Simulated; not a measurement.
**Molecular dynamics, with input and output: C₂H₈AlFS**

C₂H₈AlFS, computed with RKS PBE0-D4/def2-SVP.

Some settings of this run were made unusual or wrong on purpose.

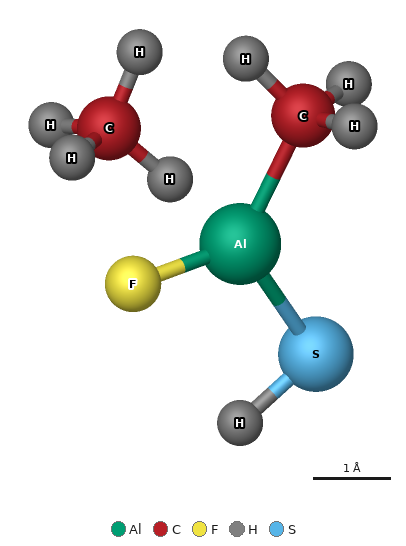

**Figure 1.** The starting structure (ball-and-stick view, seen at a tilt). Sticks mark near contacts.

The input
```yaml
crystal:
  periodic: [false, false, false]
  atoms:
    - {symbol: Al, position_ang: [-1.135966, 0.220732, -0.251423]}
    - {symbol: C, position_ang: [1.452375, -0.177850, 1.276817]}
    - {symbol: C, position_ang: [-0.361193, -0.751049, -1.731585]}
    - {symbol: F, position_ang: [-1.912073, -0.561723, 0.983768]}
    - {symbol: H, position_ang: [1.169766, 0.811629, 0.904548]}
    - {symbol: S, position_ang: [-1.290052, 2.399022, -0.239800]}
    - {symbol: H, position_ang: [1.998041, -0.720628, 0.506682]}
    - {symbol: H, position_ang: [0.577301, -0.751519, 1.590598]}
    - {symbol: H, position_ang: [2.090556, -0.031370, 2.147916]}
    - {symbol: H, position_ang: [0.465834, -0.197198, -2.183097]}
    - {symbol: H, position_ang: [0.008794, -1.730277, -1.418971]}
    - {symbol: H, position_ang: [-1.108170, -0.916119, -2.514116]}
    - {symbol: H, position_ang: [-1.955311, 2.406451, 0.928666]}
basis:
  gaussian: {orbitals: def2-SVP}
hamiltonian: {xc: pbe0, dispersion: d4}
md: {n_steps: 25, timestep: 0.5, temperature: 20000, ensemble: nve, seed: 150, initial_velocities: maxwell_boltzmann}
```

Launched with:
```bash
dft run in.yaml --threads 8 --pin off --events-out ev --progress --plain --max-ram 19148MiB
```

Output
```
Functional definition: PBE0
  name "PBE0"
  cite "Adamo & Barone, J. Chem. Phys. 110, 6158 (1999) doi:10.1063/1.478522"
  cite "Perdew, Burke & Ernzerhof, Phys. Rev. Lett. 77, 3865 (1996) doi:10.1103/PhysRevLett.77.3865"
  parent pbe
  parameter a = 0.25
  parameter kappa = 0.804
  parameter beta = 0.06672455060314922
  exchange = (1 - a)*pbe_x(kappa = kappa, mu = beta*pi^2/3) + a*exact_x
  correlation = pbe_c(beta = beta)
1241 factors; integrals over basis functions are off by at most 2.8e-4 eV
mean field evaluation 1: about -22326.8448 eV, gradient 6.4e1 eV
mean field evaluation 2: about -22323.5030 eV, gradient 7.6e1 eV
mean field evaluation 4: about -22335.9700 eV, gradient 2.3e0 eV
mean field evaluation 8: about -22335.9991 eV, gradient 1.1e-1 eV
mean field evaluation 16: about -22335.9991 eV, gradient 4.9e-5 eV
mean field -22335.99912633 eV, -820.8328280085 hartree, gradient 4.9e-5 eV, S^2 0.000000; 0 other end points of the search recorded, 0 dependent functions left out
the calculation of the forces begins
reference -22335.99915828 eV, -820.8328291827 hartree; 29, 29 occupied and 89, 89 virtual orbitals, 1241 factors
md step     0: t =     0.00 fs  T = 20000.0 K  F+E_penalty+E_count = -22336.21355462 eV  E_kin = 28.437200 eV  conserved = -22307.77635485 eV  (25 SCF iters)
these checks for a lower state are left out or cut short: starts, cluster_reference, orbital_swaps, neighbouring_geometries, increment
1241 factors; integrals over basis functions are off by at most 4.2e-4 eV
mean field -22335.33761509 eV, -820.8085179188 hartree, gradient 1.7e-5 eV, S^2 0.000000; 0 other end points of the search recorded, 0 dependent functions left out
the calculation of the forces begins
reference -22335.33764685 eV, -820.8085190862 hartree; 29, 29 occupied and 89, 89 virtual orbitals, 1241 factors
md step     1: t =     0.50 fs  T = 19558.4 K  F+E_penalty+E_count = -22335.55126778 eV  E_kin = 27.809284 eV  conserved = -22307.74198365 eV  (27 SCF iters, 5 dispersion substeps)
[... from here on the SCF iterations and repeated set-up lines of each step are left out, up to the last step ...]
md step     2: t =     1.00 fs  T = 18364.1 K  F+E_penalty+E_count = -22333.80629383 eV  E_kin = 26.111126 eV  conserved = -22307.69516797 eV  (28 SCF iters, 5 dispersion substeps)
md step     3: t =     1.50 fs  T = 16820.7 K  F+E_penalty+E_count = -22331.57931241 eV  E_kin = 23.916645 eV  conserved = -22307.66266757 eV  (29 SCF iters, 5 dispersion substeps)
md step     4: t =     2.00 fs  T = 15228.3 K  F+E_penalty+E_count = -22329.30202596 eV  E_kin = 21.652515 eV  conserved = -22307.64951113 eV  (29 SCF iters, 5 dispersion substeps)
md step     5: t =     2.50 fs  T = 13717.5 K  F+E_penalty+E_count = -22327.15188042 eV  E_kin = 19.504392 eV  conserved = -22307.64748826 eV  (30 SCF iters, 5 dispersion substeps)
md step     6: t =     3.00 fs  T = 12310.7 K  F+E_penalty+E_count = -22325.15153427 eV  E_kin = 17.504120 eV  conserved = -22307.64741463 eV  (33 SCF iters, 5 dispersion substeps)
md step     7: t =     3.50 fs  T = 11006.9 K  F+E_penalty+E_count = -22323.29589027 eV  E_kin = 15.650292 eV  conserved = -22307.64559874 eV  (33 SCF iters, 5 dispersion substeps)
md step     8: t =     4.00 fs  T =  9813.0 K  F+E_penalty+E_count = -22321.59557798 eV  E_kin = 13.952717 eV  conserved = -22307.64286077 eV  (34 SCF iters, 5 dispersion substeps)
md step     9: t =     4.50 fs  T =  8748.1 K  F+E_penalty+E_count = -22320.07938961 eV  E_kin = 12.438606 eV  conserved = -22307.64078342 eV  (34 SCF iters, 5 dispersion substeps)
md step    10: t =     5.00 fs  T =  7828.2 K  F+E_penalty+E_count = -22318.77045258 eV  E_kin = 11.130612 eV  conserved = -22307.63984025 eV  (36 SCF iters, 5 dispersion substeps)
md step    11: t =     5.50 fs  T =  7057.8 K  F+E_penalty+E_count = -22317.67501199 eV  E_kin = 10.035207 eV  conserved = -22307.63980476 eV  (37 SCF iters, 5 dispersion substeps)
md step    12: t =     6.00 fs  T =  6436.5 K  F+E_penalty+E_count = -22316.79222386 eV  E_kin = 9.151781 eV  conserved = -22307.64044262 eV  (39 SCF iters, 5 dispersion substeps)
md step    13: t =     6.50 fs  T =  5957.5 K  F+E_penalty+E_count = -22316.11212467 eV  E_kin = 8.470691 eV  conserved = -22307.64143398 eV  (40 SCF iters, 5 dispersion substeps)
md step    14: t =     7.00 fs  T =  5609.4 K  F+E_penalty+E_count = -22315.61838281 eV  E_kin = 7.975813 eV  conserved = -22307.64256995 eV  (40 SCF iters, 5 dispersion substeps)
md step    15: t =     7.50 fs  T =  5379.2 K  F+E_penalty+E_count = -22315.29221672 eV  E_kin = 7.648489 eV  conserved = -22307.64372796 eV  (45 SCF iters, 5 dispersion substeps)
md step    16: t =     8.00 fs  T =  5253.7 K  F+E_penalty+E_count = -22315.11486829 eV  E_kin = 7.470057 eV  conserved = -22307.64481083 eV  (43 SCF iters, 5 dispersion substeps)
md step    17: t =     8.50 fs  T =  5221.1 K  F+E_penalty+E_count = -22315.06928114 eV  E_kin = 7.423603 eV  conserved = -22307.64567768 eV  (43 SCF iters, 5 dispersion substeps)
md step    18: t =     9.00 fs  T =  5272.2 K  F+E_penalty+E_count = -22315.14251565 eV  E_kin = 7.496352 eV  conserved = -22307.64616351 eV  (44 SCF iters, 5 dispersion substeps)
md step    19: t =     9.50 fs  T =  5403.5 K  F+E_penalty+E_count = -22315.32931361 eV  E_kin = 7.683078 eV  conserved = -22307.64623520 eV  (45 SCF iters, 5 dispersion substeps)
md step    20: t =    10.00 fs  T =  5615.8 K  F+E_penalty+E_count = -22315.63129542 eV  E_kin = 7.984906 eV  conserved = -22307.64638986 eV  (44 SCF iters, 5 dispersion substeps)
md step    21: t =    10.50 fs  T =  5907.4 K  F+E_penalty+E_count = -22316.04723138 eV  E_kin = 8.399444 eV  conserved = -22307.64778700 eV  (45 SCF iters, 5 dispersion substeps)
md step    22: t =    11.00 fs  T =  6262.8 K  F+E_penalty+E_count = -22316.55677372 eV  E_kin = 8.904888 eV  conserved = -22307.65188526 eV  (45 SCF iters, 5 dispersion substeps)
md step    23: t =    11.50 fs  T =  6642.8 K  F+E_penalty+E_count = -22317.10466513 eV  E_kin = 9.445107 eV  conserved = -22307.65955775 eV  (44 SCF iters, 5 dispersion substeps)
md step    24: t =    12.00 fs  T =  6975.3 K  F+E_penalty+E_count = -22317.58796276 eV  E_kin = 9.917868 eV  conserved = -22307.67009452 eV  (44 SCF iters, 5 dispersion substeps)
these checks for a lower state are left out or cut short: starts, cluster_reference, orbital_swaps, neighbouring_geometries, increment
1240 factors; integrals over basis functions are off by at most 1.3e-3 eV
mean field -22317.63540473 eV, -820.1579736874 hartree, gradient 2.5e-5 eV, S^2 0.000000; 0 other end points of the search recorded, 0 dependent functions left out
the calculation of the forces begins
reference -22317.63544347 eV, -820.1579751109 hartree; 29, 29 occupied and 89, 89 virtual orbitals, 1240 factors
1240 factors; integrals over basis functions are off by at most 1.3e-3 eV
mean field evaluation 224: about -22290.6968 eV, gradient 8.4e1 eV
mean field -22317.63540473 eV, -820.1579736874 hartree, gradient 2.5e-5 eV, S^2 0.000000; 3 other end points of the search recorded, 0 dependent functions left out
the calculation of the forces begins
reference -22317.63544347 eV, -820.1579751109 hartree; 29, 29 occupied and 89, 89 virtual orbitals, 1240 factors
md step    25: t =    12.50 fs  T =  7165.3 K  F+E_penalty+E_count = -22317.86755983 eV  E_kin = 10.188007 eV  conserved = -22307.67955329 eV  (53 SCF iters, 5 dispersion substeps)
```

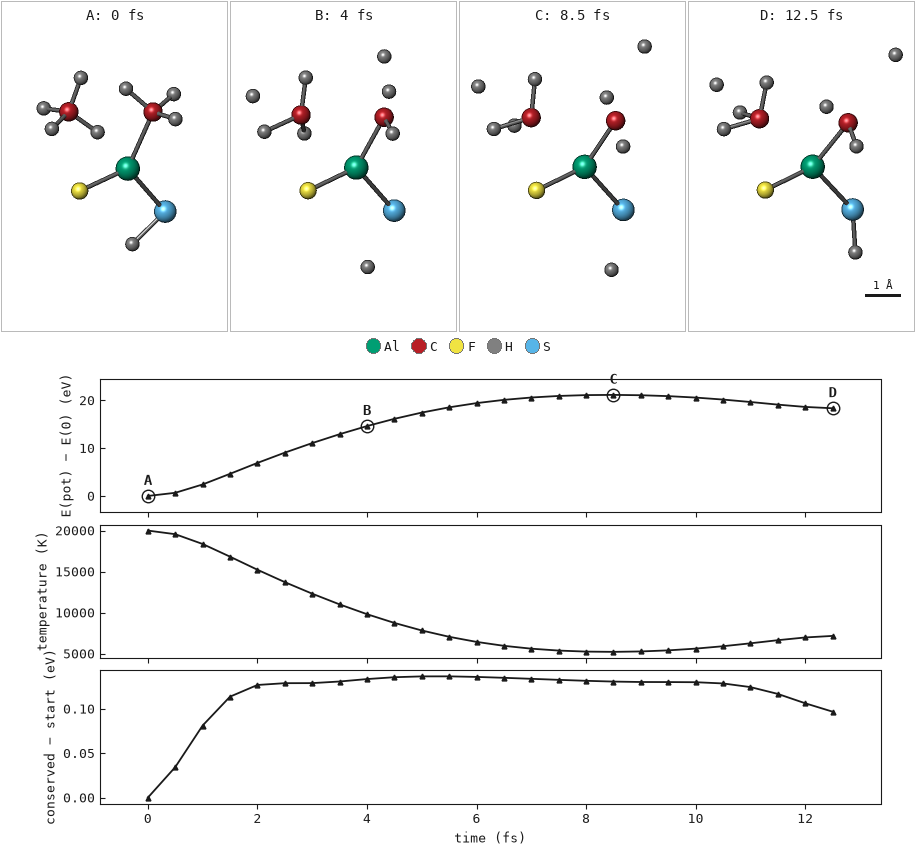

**Figure 2.** Frames of the molecular dynamics (ball-and-stick, seen at a tilt) above the curves, on which the letters mark them. The trajectory kept here has 26 frames over 12.5 fs. The temperature starts at 20000 K, ranges from 5221 to 20000 K and averages 5897 K over the second half. The potential energy ends 18.346 eV above its first value. The conserved quantity stays within 0.14 eV. After an unweighted best fit of the last frame on the first, the root-mean-square displacement is 1.21 Å, and H10 has moved furthest (2.33 Å).

```
Total energy: -22317.86759857 eV, -820.1665066535 hartree
Atom 0 at    -1.107218     0.101669    -0.201354 Å, force     0.666965     2.128292     2.542306 eV/Å
Atom 1 at     1.354862     0.075079     1.298402 Å, force     4.977702    -0.242076     2.804483 eV/Å
Atom 2 at    -0.721383    -0.687964    -1.809168 Å, force     3.176075    -1.145387    -1.576537 eV/Å
Atom 3 at    -1.933797    -0.643011     1.046577 Å, force     0.069203    -0.149451    -0.281808 eV/Å
Atom 4 at     2.227204     0.494768     2.074130 Å, force    -1.276988     0.940051    -2.716234 eV/Å
Atom 5 at    -1.225735     2.357274    -0.333293 Å, force     2.127163    -1.250534    -1.538382 eV/Å
Atom 6 at     2.017923    -0.533229     0.684630 Å, force     0.049559    -0.644595    -1.187072 eV/Å
Atom 7 at     1.122183    -0.335122     2.274536 Å, force    -2.761238    -1.498626     1.335696 eV/Å
Atom 8 at     2.081644    -1.177894     1.988219 Å, force    -1.180844     1.301743    -0.882218 eV/Å
Atom 9 at     1.985376     1.376680    -0.288032 Å, force    -0.801782    -0.036511     0.138076 eV/Å
Atom 10 at     0.580346    -1.225209    -3.771439 Å, force    -1.485283     0.758978     2.210075 eV/Å
Atom 11 at    -1.752038    -0.761529    -2.023777 Å, force    -2.098596    -0.544383    -1.943701 eV/Å
Atom 12 at    -1.967701     3.313915     0.140773 Å, force    -1.461937     0.382499     1.095316 eV/Å
Dipole moment:     0.264355    -0.235711     0.177102 e Å
```

Trajectory as extended XYZ (Å, eV, eV/Å), 8 of the 26 frames kept, from step=0 to step=25
```
13
Properties=species:S:1:pos:R:3:forces:R:3 step=0 time_fs=0.0 energy=-22336.21355 temperature=20000.0
Al   -1.1360    0.2207   -0.2514    0.2964   0.2192  -0.4393
C     1.4524   -0.1779    1.2768   -0.0449   0.0152  -0.0140
C    -0.3612   -0.7510   -1.7316   -0.0932   0.1427   0.2225
F    -1.9121   -0.5617    0.9838   -0.2518  -0.2634   0.4437
H     1.1698    0.8116    0.9045   -0.0924   0.2394  -0.0980
S    -1.2901    2.3990   -0.2398    0.0936   0.0194  -0.1435
H     1.9980   -0.7206    0.5067    0.1545  -0.1511  -0.2112
H     0.5773   -0.7515    1.5906   -0.2490  -0.1288   0.0595
H     2.0906   -0.0314    2.1479    0.1756   0.0359   0.2348
H     0.4658   -0.1972   -2.1831    0.2214   0.1489  -0.1247
H     0.0088   -1.7303   -1.4190    0.0993  -0.2690   0.0863
H    -1.1082   -0.9161   -2.5141   -0.2059  -0.0396  -0.1950
H    -1.9553    2.4065    0.9287   -0.1037   0.0312   0.1790
13
Properties=species:S:1:pos:R:3:forces:R:3 step=4 time_fs=2.0 energy=-22329.30203 temperature=15228.3
Al   -1.1317    0.1973   -0.2551    0.2121   0.1864   1.7887
C     1.4113   -0.1342    1.2253    1.8397  -2.6900   6.6045
C    -0.4521   -0.7132   -1.7305   11.0215  -1.7840   2.5420
F    -1.9148   -0.5742    0.9941   -0.3021  -0.1079   0.2675
H     1.4622    0.9462    1.3237   -0.5291   0.3458  -0.7311
S    -1.2747    2.3874   -0.2612   -1.7999   1.0334   2.6136
H     2.0353   -0.7357    0.5714   -0.2224   0.2141  -0.8350
H     0.6545   -0.7680    1.8963    0.7142   1.6304  -2.1570
H     2.2626   -0.3118    2.3470   -1.9376   0.5640  -3.0186
H     0.9456    0.1007   -1.8191   -4.2373  -1.3990  -0.9814
H     0.3265   -1.8858   -2.0057   -2.6068   3.3952   1.8240
H    -1.2623   -0.9639   -2.2253   -4.1734  -0.1731  -4.9125
H    -2.1552    2.7489    1.0578    2.0212  -1.2154  -3.0048
13
Properties=species:S:1:pos:R:3:forces:R:3 step=7 time_fs=3.5 energy=-22323.29589 temperature=11006.9
Al   -1.1284    0.1799   -0.2563    0.2800   0.8162   3.0183
C     1.3846   -0.1066    1.1999    1.9670   0.0613   7.8912
C    -0.4999   -0.6884   -1.7254    5.8121  -3.7410  -0.9769
F    -1.9172   -0.5837    1.0021   -0.2561  -0.0953   0.0418
H     1.6660    1.0576    1.6164   -0.9915  -3.2541  -1.9628
S    -1.2645    2.3795   -0.2753   -1.8978   1.5221   2.4743
H     2.0585   -0.7427    0.6008   -0.3126   0.5139  -0.4940
H     0.7272   -0.7448    2.0771    0.9816   1.8237  -3.0059
H     2.3458   -0.5099    2.4255   -1.8584   0.9080  -2.6777
H     1.2061    0.2904   -1.5655   -2.8058  -0.5165  -1.1565
H     0.5062   -1.9253   -2.4057   -2.7174   2.9830   2.4237
H    -1.4619   -1.0002   -2.1161   -0.3964   0.8117  -2.5746
H    -2.2592    2.9787    1.0862    2.1954  -1.8330  -3.0007
13
Properties=species:S:1:pos:R:3:forces:R:3 step=11 time_fs=5.5 energy=-22317.67501 temperature=7057.8
Al   -1.1235    0.1579   -0.2541    0.0101   1.6686   3.9933
C     1.3547   -0.0699    1.1879    3.0057   0.4362   7.6754
C    -0.5485   -0.6659   -1.7217    0.5775  -4.6719  -3.7250
F    -1.9208   -0.5966    1.0130   -0.0977  -0.0959  -0.2060
H     1.9032    1.1033    1.9386   -1.5210  -3.4456  -3.0928
S    -1.2529    2.3705   -0.2916   -1.6661   1.7918   1.9981
H     2.0784   -0.7341    0.6251   -0.4912   0.7704   0.0383
H     0.8550   -0.6558    2.2184    0.5313   1.0803  -3.0327
H     2.3947   -0.7433    2.4427   -1.7620   1.1639  -2.0048
H     1.4630    0.5273   -1.2633   -1.4415   0.0820  -0.5690
H     0.6567   -1.8810   -2.8592   -2.2585   2.0793   2.3342
H    -1.7331   -1.0203   -2.0537    3.0226   1.4291  -0.8098
H    -2.3250    3.2228    1.0249    2.0907  -2.2883  -2.5993
13
Properties=species:S:1:pos:R:3:forces:R:3 step=14 time_fs=7.0 energy=-22315.61838 temperature=5609.4
Al   -1.1199    0.1428   -0.2488   -0.2044   1.9874   4.3144
C     1.3385   -0.0416    1.1951    4.0526   0.4177   6.6782
C    -0.5827   -0.6587   -1.7262   -0.6223  -4.2605  -4.5027
F    -1.9237   -0.6064    1.0208    0.0094  -0.0738  -0.3020
H     2.0441    1.0513    2.1052   -1.7073  -2.7175  -3.3942
S    -1.2455    2.3651   -0.3022   -1.4762   1.9482   1.6806
H     2.0814   -0.7090    0.6429   -0.5697   0.7461   0.1435
H     0.9648   -0.5606    2.2489   -0.2874   0.2159  -2.2958
H     2.3870   -0.8896    2.4037   -1.6752   1.3186  -1.6487
H     1.6163    0.7055   -1.0525   -1.1104   0.1405  -0.1978
H     0.7118   -1.7934   -3.1404   -1.9570   1.5929   2.2056
H    -1.8683   -1.0009   -2.0311    3.5445   1.2444  -0.3732
H    -2.3214    3.3493    0.9127    2.0034  -2.5599  -2.3080
13
Properties=species:S:1:pos:R:3:forces:R:3 step=18 time_fs=9.0 energy=-22315.14252 temperature=5272.2
Al   -1.1153    0.1253   -0.2364   -0.1398   2.0768   4.1005
C     1.3287   -0.0024    1.2227    5.5331   1.0661   4.0891
C    -0.6302   -0.6609   -1.7449   -1.3241  -3.3198  -4.4528
F    -1.9275   -0.6196    1.0308    0.0835  -0.0629  -0.3425
H     2.1744    0.8939    2.2133   -1.9045  -1.6633  -3.5855
S    -1.2372    2.3600   -0.3146   -1.2775   2.2211   1.2859
H     2.0672   -0.6520    0.6701   -0.3802   0.3733  -0.1825
H     1.0961   -0.4306    2.2214   -1.9528  -1.2190   0.4366
H     2.3216   -1.0403    2.2969   -1.4068   1.3999  -1.3758
H     1.7833    0.9476   -0.7774   -0.9968   0.0797   0.0745
H     0.7202   -1.6242   -3.4416   -1.7040   1.1692   2.1299
H    -1.9303   -0.9347   -2.0136    3.5659   0.8109  -0.2736
H    -2.2498    3.4311    0.6867    1.9038  -2.9320  -1.9038
13
Properties=species:S:1:pos:R:3:forces:R:3 step=21 time_fs=10.5 energy=-22316.04723 temperature=5907.4
Al   -1.1119    0.1140   -0.2232    0.1802   2.0868   3.5343
C     1.3326    0.0291    1.2526    6.1574   1.5964   1.9058
C    -0.6684   -0.6696   -1.7682   -1.1099  -2.4936  -3.6860
F    -1.9303   -0.6295    1.0378    0.0903  -0.0908  -0.3412
H     2.2247    0.7320    2.2047   -1.9714  -0.7800  -3.6209
S    -1.2320    2.3580   -0.3229   -0.9434   2.2185   0.7767
H     2.0466   -0.5991    0.6865   -0.0526  -0.0868  -0.6592
H     1.1495   -0.3604    2.2059   -2.9988  -2.1396   2.9305
H     2.2365   -1.1185    2.1817   -1.2316   1.3402  -1.2221
H     1.8833    1.1312   -0.5699   -0.9464   0.0205   0.1629
H     0.6831   -1.4670   -3.6137   -1.5994   0.9738   2.1374
H    -1.8879   -0.8639   -2.0079    2.8259   0.3279  -0.5735
H    -2.1482    3.4197    0.4688    1.5997  -2.9734  -1.3445
13
Properties=species:S:1:pos:R:3:forces:R:3 step=25 time_fs=12.5 energy=-22317.86756 temperature=7165.3
Al   -1.1072    0.1017   -0.2014    0.6670   2.1283   2.5423
C     1.3549    0.0751    1.2984    4.9777  -0.2421   2.8045
C    -0.7214   -0.6880   -1.8092    3.1761  -1.1454  -1.5765
F    -1.9338   -0.6430    1.0466    0.0692  -0.1495  -0.2818
H     2.2272    0.4948    2.0741   -1.2770   0.9401  -2.7162
S    -1.2257    2.3573   -0.3333    2.1272  -1.2505  -1.5384
H     2.0179   -0.5332    0.6846    0.0496  -0.6446  -1.1871
H     1.1222   -0.3351    2.2745   -2.7612  -1.4986   1.3357
H     2.0816   -1.1779    1.9882   -1.1808   1.3017  -0.8822
H     1.9854    1.3767   -0.2880   -0.8018  -0.0365   0.1381
H     0.5803   -1.2252   -3.7714   -1.4853   0.7590   2.2101
H    -1.7520   -0.7615   -2.0238   -2.0986  -0.5444  -1.9437
H    -1.9677    3.3139    0.1408   -1.4619   0.3825   1.0953
```

Outcome

```csv
quantity,value
outcome,finished
mean temperature over the second half,5897 K
trajectory,"25 steps, 12.5 fs"
ensemble,nve
temperature in the input,20000 K
time step,0.5 fs
potential energy (last step),−22317.8676 eV
mean-field energy (last step),−22317.6354 eV
dispersion energy (last step),−0.2322 eV
SCF solution under orbital rotations (last step),stable
largest force (length of the vector) (last step),5.718 eV/Å
dipole moment (last step),1.90 D
hardware,"8 threads of Arm Neoverse V2, 23 GiB of memory available, shared host"
wall time,25 s (CPU time 2.9 min)
peak memory,0.66 GiB
```

The input was spoiled on purpose: far too hot. The run converged all the same; its numbers are those of the faulty input and shouldn't be used. So short a trajectory is not equilibrated.
